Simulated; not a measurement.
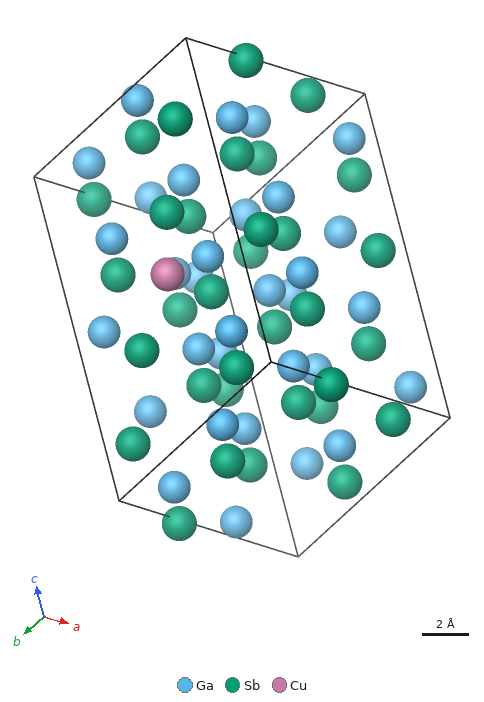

The starting structure (spheres-only view of the cell of the calculation, seen at an oblique angle). An atom can appear more than once, as a periodic image.

# Geometry relaxation, with input and output: Ga24CuSb24 (part 1 of 3)

System: Ga24CuSb24 (defect cell, 49 atoms in the cell).
Method: DFT PBE, scalar-relativistic, plane waves, PAW, spin-polarised.

The structure derives from a Materials Project entry.

Input
```yaml
crystal:
  lattice:
    - [6.480779, -3.741679, 7.132965]
    - [-6.480779, 3.741679, 7.132965]
    - [-6.480779, -11.225038, -7.132964]
  atoms:
    - { symbol: Ga, position: [0.083675, 0.417008, 0.0] }
    - { symbol: Ga, position: [0.583675, 0.917008, 0.0] }
    - { symbol: Ga, position: [0.750341, 0.583674, 0.833333] }
    - { symbol: Ga, position: [0.250341, 0.083674, 0.833333] }
    - { symbol: Ga, position: [0.417009, 0.750342, 0.666667] }
    - { symbol: Ga, position: [0.917009, 0.250342, 0.666667] }
    - { symbol: Ga, position: [0.083675, 0.917008, 0.5] }
    - { symbol: Ga, position: [0.583675, 0.417008, 0.5] }
    - { symbol: Ga, position: [0.750341, 0.083674, 0.333333] }
    - { symbol: Ga, position: [0.250341, 0.583674, 0.333333] }
    - { symbol: Ga, position: [0.417009, 0.250342, 0.166667] }
    - { symbol: Ga, position: [0.917009, 0.750342, 0.166667] }
    - { symbol: Ga, position: [0.167008, 0.833675, 0.0] }
    - { symbol: Ga, position: [0.667008, 0.333675, 0.0] }
    - { symbol: Ga, position: [0.833674, 0.000341, 0.833333] }
    - { symbol: Ga, position: [0.333674, 0.500341, 0.833333] }
    - { symbol: Ga, position: [0.500342, 0.167009, 0.666667] }
    - { symbol: Ga, position: [-0.0017600837, 0.6709370871, 0.6675419808] }
    - { symbol: Ga, position: [0.1716033665, 0.3379227033, 0.500273896], spin: 0.5 }
    - { symbol: Ga, position: [0.667008, 0.833675, 0.5] }
    - { symbol: Ga, position: [0.8364732866, 0.5018230205, 0.336183648] }
    - { symbol: Ga, position: [0.333674, 0.000341, 0.333333] }
    - { symbol: Ga, position: [0.500342, 0.667009, 0.166667] }
    - { symbol: Ga, position: [0.000342, 0.167009, 0.166667] }
    - { symbol: Sb, position: [0.270442, 0.603775, 0.0] }
    - { symbol: Sb, position: [0.770442, 0.103775, 0.0] }
    - { symbol: Sb, position: [0.937108, 0.770441, 0.833333] }
    - { symbol: Sb, position: [0.437108, 0.270441, 0.833333] }
    - { symbol: Sb, position: [0.603776, 0.937109, 0.666667] }
    - { symbol: Sb, position: [0.108064245, 0.4383278372, 0.6684413298], spin: 0.5 }
    - { symbol: Sb, position: [0.270442, 0.103775, 0.5] }
    - { symbol: Sb, position: [0.770442, 0.603775, 0.5] }
    - { symbol: Sb, position: [0.9376529802, 0.2741587531, 0.3355790035], spin: 0.5 }
    - { symbol: Sb, position: [0.437108, 0.770441, 0.333333] }
    - { symbol: Sb, position: [0.603776, 0.437109, 0.166667] }
    - { symbol: Sb, position: [0.103776, 0.937109, 0.166667] }
    - { symbol: Sb, position: [0.353775, 0.020442, 0.0] }
    - { symbol: Sb, position: [0.853775, 0.520442, 0.0] }
    - { symbol: Sb, position: [0.020441, 0.187108, 0.833333] }
    - { symbol: Sb, position: [0.520441, 0.687108, 0.833333] }
    - { symbol: Sb, position: [0.687109, 0.353776, 0.666667] }
    - { symbol: Sb, position: [0.187109, 0.853776, 0.666667] }
    - { symbol: Sb, position: [0.3547023917, 0.5272337859, 0.5038580915], spin: 0.5 }
    - { symbol: Sb, position: [0.853775, 0.020442, 0.5] }
    - { symbol: Sb, position: [0.020441, 0.687108, 0.333333] }
    - { symbol: Sb, position: [0.520441, 0.187108, 0.333333] }
    - { symbol: Sb, position: [0.687109, 0.853776, 0.166667] }
    - { symbol: Sb, position: [0.187109, 0.353776, 0.166667] }
    - { symbol: Cu, position: [0.0806649221, 0.4965274295, 0.4972810019], spin: 0.5 }
magnetization:
  spin_polarized: true
basis:
  ecutwfc: 420
  fft_grid_basis: typed
kpoints:
  mp_grid: { grid: [1, 1, 1] }
hamiltonian:
  xc: pbe
  pseudopotentials: { kind: paw }
scf:
  occupations: { method: gaussian, width: 0.05 }
output:
  forces: true
  stress: false
  eigenvalues: false
  bader: false
  write_density: false
  volumetric_format: npy
  populations: true
relax:
  adjacent_minimum: "off"
  max_steps: 30
  f_tol: 0.05
```

Launch command:
```bash
dft run input.yaml --threads 8 --pin off --max-ram 16384MiB --backend cpu --events-out ev --progress --plain --runs-dir out
```

Log
```
settings of this run that can trade accuracy for cost: output.eigenvalues: false. Do not mix this run's numbers with those of runs without the same settings; the input reference describes each key
Engine: dft, aarch64-unknown-linux-gnu
Pseudopotentials: kind: paw
Pseudopotential: Ga, paw, valence charge 13, recommended cutoff 420 eV (normal), Ga.paw
Pseudopotential: Sb, paw, valence charge 15, recommended cutoff 420 eV (normal), Sb.paw
Pseudopotential: Cu, paw, valence charge 19, recommended cutoff 420 eV (normal), Cu.paw
Functional definition: PBE
  parameter kappa = 0.804
  parameter beta = 0.06672455060314922
  exchange = pbe_x(kappa = kappa, mu = beta*pi^2/3)
  correlation = pbe_c(beta = beta)
Crystal: 49 atoms, lattice volume = 1383.738 Å³
Basis set: ecut = 420 eV, 27057 PW (Γ), exchange–correlation on 144×144×200 points (8 copies of the dense FFT grid, shifted against one another)
Bands: 417, of which v1, the nominal top of the filled ones, is band 346 counted from 1 (345 counted from 0)
Symmetry: 1 space group operations
Space group: P1 (ITA 1), of the structure as read, at distance tolerance 1.1e-4 Å
Magnetic group: BNS 1.1 (UNI 1), of the structure as read, at distance tolerance 1.1e-4 Å
k-points: 1
Non-local potential: Ga, projectors of the file, l = 0: 2, l = 1: 2, l = 2: 3, l = 3: 1
Non-local potential: Sb, projectors of the file, l = 0: 2, l = 1: 2, l = 2: 2, l = 3: 2
Non-local potential: Cu, projectors of the file, l = 0: 3, l = 1: 2, l = 2: 3, l = 3: 1
PAW form: soft (Blöchl's): semilocal exchange-correlation on the pseudo side does not see the compensation charge
PAW one-centre angular grid: Ga, 590 points (default); XC on 64 Gauss nodes
PAW one-centre angular grid: Sb, 590 points (default); XC on 64 Gauss nodes
PAW one-centre angular grid: Cu, 590 points (default); XC on 64 Gauss nodes
Initial density: superposition of atomic densities (chi_scale 0.1, normalization cell)
Starting moments: Σ|m| = 2.5 μB on 5 of 49 sites
Initial wavefunctions: pseudopotential atomic-orbital guess
Functional: x = pbe(κ = 0.804, μ = 0.2195149727645171), c = pbe(β = 0.06672455060314922)
iter 1 solved again at ethr=2.67e-3 eV; its pass at ethr=3.10e-3 eV (dr2=1.84e1 eV) is discarded
SCF iter   1: F=—  HF=-253050.615573 eV  |F-HF|=—  |Δ(HF+E_count)|=         —  Δρ=2.46e-2 (↑2.46e-2 ↓1.87e-2)  dr2=1.85e1  dr2_m=1.33e0  M=0.581 μB ∫|m|=0.687 μB  β_m=0.30  ethr=2.67e-3  ⟨swp⟩=3.0  Hψ=4060  notcnv=0
preconditioner: auto → Resta (q_TF=auto, 2.430 Å⁻¹)  ε∞=3.5  [insulator: Δε(μ)=0.112 eV  Ē_g=13.289 eV  σ=0.050 eV  W_gap=0.55  n_scr=318 (ndim 8)  ℏωp=21.0 eV  f_vac=0.023  D(μ)=32.69/eV (n_scr^D=204)  ε∞_Penn≈3.5]
spin=Collinear: Resta preconditioning applied to the charge; magnetization (m = ρ↑ − ρ↓) channel mixes plain (no charge-response kernel on spin).
SCF iter   2: F=—  HF=-253049.624544 eV  |F-HF|=—  |Δ(HF+E_count)|=   9.91e-1  Δρ=1.65e-2 (↑1.20e-2 ↓1.65e-2)  dr2=6.65e0  dr2_m=8.29e-1  M=0.356 μB ∫|m|=0.407 μB  β_m=0.30  ethr=2.67e-3  ⟨swp⟩=4.0  Hψ=1937  notcnv=0
preconditioner: auto → Kerker (q_TF=auto, 2.430 Å⁻¹)  [metal: Δε(μ)=0.019 eV  Ē_g=13.486 eV  σ=0.050 eV  W_gap=0.20  n_scr=318 (ndim 8)  ℏωp=21.0 eV  f_vac=0.029  D(μ)=38.25/eV (n_scr^D=264)]
spin=Collinear: Kerker preconditioning applied to the charge; magnetization (m = ρ↑ − ρ↓) channel mixes plain (no charge-response kernel on spin).
SCF iter   3: F=—  HF=-253048.943916 eV  |F-HF|=—  |Δ(HF+E_count)|=   6.81e-1  Δρ=1.02e-2 (↑1.02e-2 ↓9.42e-3)  dr2=3.49e0  dr2_m=4.07e-1  M=0.330 μB ∫|m|=0.379 μB  β_m=0.30  ethr=9.62e-4  ⟨swp⟩=2.0  Hψ=1664  notcnv=0  defer=123
SCF iter   4: F=—  HF=-253048.741668 eV  |F-HF|=—  |Δ(HF+E_count)|=   2.02e-1  Δρ=5.02e-3 (↑5.02e-3 ↓4.34e-3)  dr2=1.13e0  dr2_m=2.11e-1  M=0.425 μB ∫|m|=0.453 μB  β_m=0.30  ethr=5.04e-4  ⟨swp⟩=2.0  Hψ=1128  notcnv=0  defer=130
SCF iter   5: F=—  HF=-253048.702465 eV  |F-HF|=—  |Δ(HF+E_count)|=   3.92e-2  Δρ=5.63e-3 (↑2.79e-3 ↓5.63e-3)  dr2=9.34e-1  dr2_m=1.11e-1  M=0.351 μB ∫|m|=0.375 μB  β_m=0.30  ethr=1.64e-4  ⟨swp⟩=2.0  Hψ=1408  notcnv=0  defer=130
SCF iter   6: F=—  HF=-253048.616048 eV  |F-HF|=—  |Δ(HF+E_count)|=   8.64e-2  Δρ=2.46e-3 (↑2.21e-3 ↓2.46e-3)  dr2=8.94e-2  dr2_m=5.60e-2  M=0.281 μB ∫|m|=0.303 μB  β_m=0.30  ethr=1.35e-4  ⟨swp⟩=2.0  Hψ=1662  notcnv=0  defer=130
SCF iter   7: F=—  HF=-253048.646333 eV  |F-HF|=—  |Δ(HF+E_count)|=   3.03e-2  Δρ=1.87e-3 (↑1.87e-3 ↓1.39e-3)  dr2=4.75e-2  dr2_m=2.88e-2  M=0.250 μB ∫|m|=0.269 μB  β_m=0.30  ethr=1.29e-5  ⟨swp⟩=2.0  Hψ=1152  notcnv=0  defer=130
SCF iter   8: F=—  HF=-253048.659596 eV  |F-HF|=—  |Δ(HF+E_count)|=   1.33e-2  Δρ=1.23e-3 (↑1.23e-3 ↓1.02e-3)  dr2=8.65e-3  dr2_m=1.51e-2  M=0.234 μB ∫|m|=0.250 μB  β_m=0.30  ethr=6.87e-6  ⟨swp⟩=2.0  Hψ=1030  notcnv=0  defer=130
Mixer restart at iter 8: flushing history
spin-set hold released at iteration 8 (site moments contracting): the magnetisation degrees of freedom join the quasi-Newton model from the next iteration; the mixer history was flushed
SCF iter   9: F=—  HF=-253048.659992 eV  |F-HF|=—  |Δ(HF+E_count)|=   3.95e-4  Δρ=8.85e-4 (↑8.85e-4 ↓7.50e-4)  dr2=5.50e-3  dr2_m=7.90e-3  M=0.214 μB ∫|m|=0.228 μB  β_m=0.64  ethr=1.25e-6  ⟨swp⟩=2.0  Hψ=992  notcnv=0  defer=130
SCF iter  10: F=—  HF=-253048.663532 eV  |F-HF|=—  |Δ(HF+E_count)|=   3.54e-3  Δρ=2.41e-4 (↑1.25e-4 ↓2.41e-4)  dr2=1.93e-3  dr2_m=8.27e-5  M=0.142 μB ∫|m|=0.151 μB  β_m=0.61  ethr=7.96e-7  ⟨swp⟩=2.0  Hψ=1591  notcnv=0  defer=130
SCF iter  11: F=—  HF=-253048.663676 eV  |F-HF|=—  |Δ(HF+E_count)|=   1.44e-4  Δρ=7.93e-5 (↑7.93e-5 ↓6.06e-5)  dr2=8.29e-4  dr2_m=1.95e-5  M=0.123 μB ∫|m|=0.130 μB  β_m=0.70  ethr=2.79e-7  ⟨swp⟩=2.0  Hψ=1520  notcnv=0  defer=130
SCF iter  12: F=—  HF=-253048.664155 eV  |F-HF|=—  |Δ(HF+E_count)|=   4.79e-4  Δρ=1.69e-4 (↑1.51e-4 ↓1.69e-4)  dr2=1.42e-3  dr2_m=6.13e-6  M=0.096 μB ∫|m|=0.102 μB  β_m=0.54  ethr=1.20e-7  ⟨swp⟩=2.0  Hψ=1398  notcnv=0  defer=130
SCF iter  13: F=—  HF=-253048.664112 eV  |F-HF|=—  |Δ(HF+E_count)|=   4.28e-5  Δρ=3.46e-5 (↑2.88e-5 ↓3.46e-5)  dr2=2.87e-4  dr2_m=2.94e-6  M=0.075 μB ∫|m|=0.079 μB  β_m=0.77  ethr=1.20e-7  ⟨swp⟩=2.0  Hψ=1398  notcnv=0  defer=130
SCF iter  14: F=—  HF=-253048.664201 eV  |F-HF|=—  |Δ(HF+E_count)|=   8.96e-5  Δρ=2.66e-5 (↑2.11e-5 ↓2.66e-5)  dr2=1.20e-4  dr2_m=1.20e-6  M=0.048 μB ∫|m|=0.052 μB  β_m=0.89  ethr=4.15e-8  ⟨swp⟩=2.0  Hψ=862  notcnv=0  defer=130
SCF iter  15: F=-253048.664199 eV  HF=-253048.664216 eV  |F-HF|=1.71e-5  |Δ(HF+E_count)|=   1.50e-5  Δρ=1.68e-5 (↑1.68e-5 ↓1.46e-5)  dr2=2.11e-5  dr2_m=1.60e-7  M=0.016 μB ∫|m|=0.018 μB  ethr=9.04e-9  ⟨swp⟩=2.0  Hψ=2180  notcnv=0
WARN: the starting moments were not kept: the SCF closed with an absolute magnetisation of 1.7e-2 μB, where they sum to 2.5 μB in size (5 sites). That is at most 0.1 of that sum. Measured as dr2_m measures the in/out step, that magnetisation stands 1.7e-6 eV from none, at or under the dr2_threshold of 6.3e-5 eV: it is no larger than a step whose dr2_m would equal this threshold. The system may hold no moment; this SCF shows only that its start led to no more than that. To try another start: raise the starting moments (crystal.atoms[].spin, magnetization.per_species, magnetization.initial_magnetization, or on a non-collinear deck that types none of these the spinor_matrix: blocks that start its atoms; where the total moment is fixed, keep their sum and leave initial_magnetization as it is; typed ones take the place of any that the run laid by itself, positive ones on a crystal's lanthanoids without a Hubbard term where scf.initial_density.shell_occupations: [] is typed) or, if the notice of its spin-set hold's release reads "site moments contracting" or "site moments show no strong build", lengthen the hold (scf.mixing.spin_hold: { on: { confirm: 4 } }). Each may lead to a state that holds a moment. A second SCF, from the converged charge density, with the starting moments and any scf.initial_density.shell_occupations laid on it anew, would have followed, and was not run: the deck does not ask for one (magnetization.retry_lost_moments is false, the default). To let it run, set magnetization.retry_lost_moments: true and run the deck again, where that key's refused combinations let it; where memory then withholds it, that run's warning says so.
SCF 1 converged in 15 iterations: F = -253048.664199 eV  dr2 = 2.11e-5
  greatest PAW one-centre occupation: 1.000 electrons in one spin orbital (limit 2), on the Cu atom at site 48 (counted from 0), in its partial waves of l = 0
relax step   1: F+E_penalty+E_count = -253048.66419922 eV  Δ(F+E_penalty+E_count) = +0.000e0 eV  max|allowed force component| = 6.040e0 eV/Å  Δτ_max = 0.0000 Å  (15 SCF iters, dr2 threshold 6.25e-5 eV, accepted)
Initial density: handed on by an earlier stage of this run
Starting moments: Σ|m| = 2.5 μB on 5 of 49 sites; this step starts from the density that it was given
Initial wavefunctions: those handed on with the density
iter 1 solved again at ethr=2.18e-5 eV; its pass at ethr=3.10e-3 eV (dr2=1.51e-1 eV) is discarded
SCF iter   1: F=—  HF=-253049.644692 eV  |F-HF|=—  |Δ(HF+E_count)|=         —  Δρ=5.32e-3 (↑3.99e-3 ↓5.32e-3)  dr2=1.52e-1  dr2_m=2.25e-1  M=0.003 μB ∫|m|=0.077 μB  β_m=0.30  ethr=2.18e-5  ⟨swp⟩=2.0  Hψ=3073  notcnv=0  defer=130
preconditioner: auto → Kerker (q_TF=auto, 2.430 Å⁻¹)  [metal: Δε(μ)=0.073 eV  Ē_g=13.568 eV  σ=0.050 eV  W_gap=0.50  n_scr=318 (ndim 8)  ℏωp=21.0 eV  f_vac=0.079  D(μ)=31.18/eV (n_scr^D=204)]
spin=Collinear: Kerker preconditioning applied to the charge; magnetization (m = ρ↑ − ρ↓) channel mixes plain (no charge-response kernel on spin).
SCF iter   2: F=—  HF=-253049.722012 eV  |F-HF|=—  |Δ(HF+E_count)|=   7.73e-2  Δρ=3.76e-3 (↑2.86e-3 ↓3.76e-3)  dr2=8.79e-2  dr2_m=1.12e-1  M=0.003 μB ∫|m|=0.062 μB  β_m=0.65  ethr=2.18e-5  ⟨swp⟩=2.0  Hψ=914  notcnv=0  defer=130
SCF iter   3: F=—  HF=-253049.802507 eV  |F-HF|=—  |Δ(HF+E_count)|=   8.05e-2  Δρ=1.01e-3 (↑9.99e-4 ↓1.01e-3)  dr2=3.74e-2  dr2_m=2.95e-5  M=0.002 μB ∫|m|=0.016 μB  β_m=0.49  ethr=1.27e-5  ⟨swp⟩=2.0  Hψ=1408  notcnv=0  defer=130
SCF iter   4: F=—  HF=-253049.794269 eV  |F-HF|=—  |Δ(HF+E_count)|=   8.24e-3  Δρ=2.51e-4 (↑2.49e-4 ↓2.51e-4)  dr2=4.51e-3  dr2_m=9.31e-5  M=0.002 μB ∫|m|=0.013 μB  β_m=0.65  ethr=5.42e-6  ⟨swp⟩=2.0  Hψ=1402  notcnv=0  defer=130
SCF iter   5: F=—  HF=-253049.794135 eV  |F-HF|=—  |Δ(HF+E_count)|=   1.35e-4  Δρ=7.32e-5 (↑7.32e-5 ↓7.30e-5)  dr2=1.04e-3  dr2_m=4.88e-6  M=0.001 μB ∫|m|=0.006 μB  β_m=0.78  ethr=6.52e-7  ⟨swp⟩=2.0  Hψ=1382  notcnv=0  defer=130
SCF iter   6: F=—  HF=-253049.794166 eV  |F-HF|=—  |Δ(HF+E_count)|=   3.15e-5  Δρ=4.86e-5 (↑4.86e-5 ↓4.76e-5)  dr2=3.34e-4  dr2_m=2.45e-7  M=0.001 μB ∫|m|=0.002 μB  β_m=0.69  ethr=1.51e-7  ⟨swp⟩=2.0  Hψ=1148  notcnv=0  defer=130
SCF iter   7: F=—  HF=-253049.794125 eV  |F-HF|=—  |Δ(HF+E_count)|=   4.13e-5  Δρ=3.80e-5 (↑3.80e-5 ↓3.60e-5)  dr2=1.85e-4  dr2_m=1.68e-7  M=0.000 μB ∫|m|=0.001 μB  β_m=0.77  ethr=4.83e-8  ⟨swp⟩=2.0  Hψ=1148  notcnv=0  defer=130
SCF iter   8: F=-253049.794116 eV  HF=-253049.794121 eV  |F-HF|=5.39e-6  |Δ(HF+E_count)|=   3.56e-6  Δρ=1.01e-5 (↑1.01e-5 ↓9.99e-6)  dr2=1.80e-5  dr2_m=5.91e-8  M=-0.000 μB ∫|m|=0.000 μB  ethr=1.45e-8  ⟨swp⟩=2.0  Hψ=1994  notcnv=0
the starting moments were not kept: the SCF closed with an absolute magnetisation of 4.5e-4 μB, where they sum to 2.5 μB in size (5 sites). That is at most 0.1 of that sum. Measured as dr2_m measures the in/out step, that magnetisation stands 1.2e-9 eV from none, at or under the dr2_threshold of 1.0e-4 eV: it is no larger than a step whose dr2_m would equal this threshold.
SCF 2 converged in 8 iterations: F = -253049.794116 eV  dr2 = 1.80e-5
relax step   2: F+E_penalty+E_count = -253049.79411592 eV  Δ(F+E_penalty+E_count) = -1.130e0 eV  max|allowed force component| = 1.443e0 eV/Å  Δτ_max = 0.1949 Å  (8 SCF iters, dr2 threshold 1.00e-4 eV, accepted)
[... from here on the SCF iterations and repeated set-up lines of each step are left out, up to the last step ...]
SCF 3 converged in 7 iterations: F = -253050.029653 eV  dr2 = 3.65e-6
relax step   3: F+E_penalty+E_count = -253050.02965278 eV  Δ(F+E_penalty+E_count) = -2.355e-1 eV  max|allowed force component| = 8.049e-1 eV/Å  Δτ_max = 0.1107 Å  (7 SCF iters, dr2 threshold 1.00e-4 eV, accepted)
SCF 4 converged in 7 iterations: F = -253050.180005 eV  dr2 = 6.26e-6
relax step   4: F+E_penalty+E_count = -253050.18000489 eV  Δ(F+E_penalty+E_count) = -1.504e-1 eV  max|allowed force component| = 3.274e-1 eV/Å  Δτ_max = 0.1474 Å  (7 SCF iters, dr2 threshold 4.05e-5 eV, accepted)
SCF 5 converged in 8 iterations: F = -253050.238890 eV  dr2 = 2.14e-6
relax step   5: F+E_penalty+E_count = -253050.23888962 eV  Δ(F+E_penalty+E_count) = -5.888e-2 eV  max|allowed force component| = 1.380e-1 eV/Å  Δτ_max = 0.1678 Å  (8 SCF iters, dr2 threshold 1.77e-5 eV, accepted)
SCF 6 converged in 7 iterations: F = -253050.272446 eV  dr2 = 1.40e-6
relax step   6: F+E_penalty+E_count = -253050.27244599 eV  Δ(F+E_penalty+E_count) = -3.356e-2 eV  max|allowed force component| = 1.220e-1 eV/Å  Δτ_max = 0.0833 Å  (7 SCF iters, dr2 threshold 3.15e-6 eV, accepted)
SCF 7 converged in 7 iterations: F = -253050.278704 eV  dr2 = 1.82e-7
relax step   7: F+E_penalty+E_count = -253050.27870440 eV  Δ(F+E_penalty+E_count) = -6.258e-3 eV  max|allowed force component| = 8.276e-2 eV/Å  Δτ_max = 0.0256 Å  (7 SCF iters, dr2 threshold 2.64e-6 eV, accepted)
SCF 8 converged in 7 iterations: F = -253050.281532 eV  dr2 = 7.91e-7
```

Time and hardware: the run behind this (49 atoms in its input) took 2.9 min (wall time) on 8 threads of Arm Neoverse V2, with a peak memory of 3.2 GiB. The host was shared, so the time is rough. The program was a development build.
